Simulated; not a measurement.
CH6GaSSb: single-point calculation

CH6GaSSb, SMILES [SH][GaH][CH2][SbH2], computed with RKS B3LYP/def2-mTZVPP.

The geometry comes from this level: PBE0-D4/def2-TZVP.

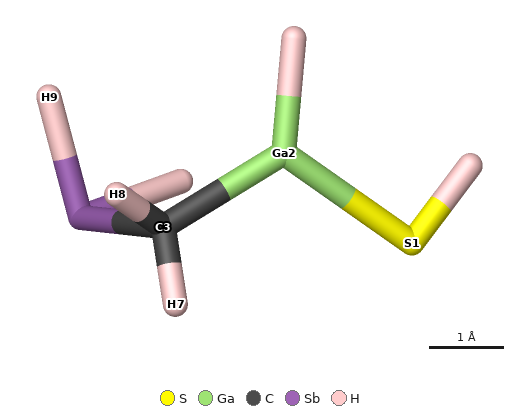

Figure 1. The input geometry (stick view, seen at a tilt; atoms are numbered from 1 in the order of the input). Sticks mark near contacts. Bond lengths as drawn: C–Ga 1.95 Å, C–H 1.09 Å, C–Sb 2.18 Å, Ga–H 1.56 Å, Ga–S 2.21 Å, H–S 1.34 Å and H–Sb 1.71 to 1.72 Å.

### Input file
```yaml
crystal:
  periodic: [false, false, false]
  atoms:
    - {symbol: S, position_ang: [-1.046359, 1.850564, -1.671246]}
    - {symbol: Ga, position_ang: [0.257535, 0.993310, -0.104466]}
    - {symbol: C, position_ang: [0.898913, -0.811225, -0.455414]}
    - {symbol: Sb, position_ang: [-0.490888, -2.102276, 0.615865]}
    - {symbol: H, position_ang: [-1.346817, 2.958827, -0.976199]}
    - {symbol: H, position_ang: [0.512395, 1.811939, 1.199835]}
    - {symbol: H, position_ang: [0.867438, -1.096478, -1.506342]}
    - {symbol: H, position_ang: [1.888935, -1.019917, -0.049799]}
    - {symbol: H, position_ang: [0.151652, -1.702971, 2.151497]}
    - {symbol: H, position_ang: [-1.692795, -0.881773, 0.796268]}
basis:
  gaussian: {orbitals: def2-mTZVPP}
hamiltonian: {xc: {name: B3LYP}}
```

Launched with:
```bash
dft run in.yaml --threads 4 --pin off --events-out ev --progress --plain --max-ram 10444MiB
```

### Log
```
Functional definition: B3LYP
  name "B3LYP"
  cite "Stephens, Devlin, Chabalowski & Frisch, J. Phys. Chem. 98, 11623 (1994) doi:10.1021/j100096a001"
  cite "Becke, Phys. Rev. A 38, 3098 (1988) doi:10.1103/PhysRevA.38.3098"
  cite "Lee, Yang & Parr, Phys. Rev. B 37, 785 (1988) doi:10.1103/PhysRevB.37.785"
  cite "Vosko, Wilk & Nusair, Can. J. Phys. 58, 1200 (1980) doi:10.1139/p80-159"
  parameter a0 = 0.2
  parameter ax = 0.72
  parameter ac = 0.81
  exchange = (1 - a0 - ax)*slater_x + ax*b88_x + a0*exact_x
  correlation = (1 - ac)*vwn_rpa_c + ac*lyp_c
1589 factors; their error is unknown
mean field evaluation 1: about -70882.4517 eV, gradient 6.3e1 eV
mean field evaluation 2: about -70869.0465 eV, gradient 8.9e1 eV
mean field evaluation 4: about -70890.7207 eV, gradient 5.7e0 eV
mean field evaluation 8: about -70890.7991 eV, gradient 2.7e-1 eV
mean field evaluation 16: about -70891.1456 eV, gradient 5.7e-4 eV
mean field -70891.14564224 eV, -2605.2015506080 hartree, gradient 4.8e-5 eV, S^2 0.000000; 0 other end points of the search recorded, 0 dependent functions left out
reference -70891.14593284 eV, -2605.2015612872 hartree; 41, 41 occupied and 107, 107 virtual orbitals, 1589 factors
Total energy: -70891.14593284 eV, -2605.2015612872 hartree
```

### Results in brief

| quantity | value |
| --- | --- |
| outcome | converged |
| total energy | −70891.1459 eV |
| SCF solution under orbital rotations | stable |
| hardware | 4 threads of Arm Neoverse V1, 23 GiB of memory available, shared host |
| wall time | 2.4 s (CPU time 9 s) |
| peak memory | 0.34 GiB |
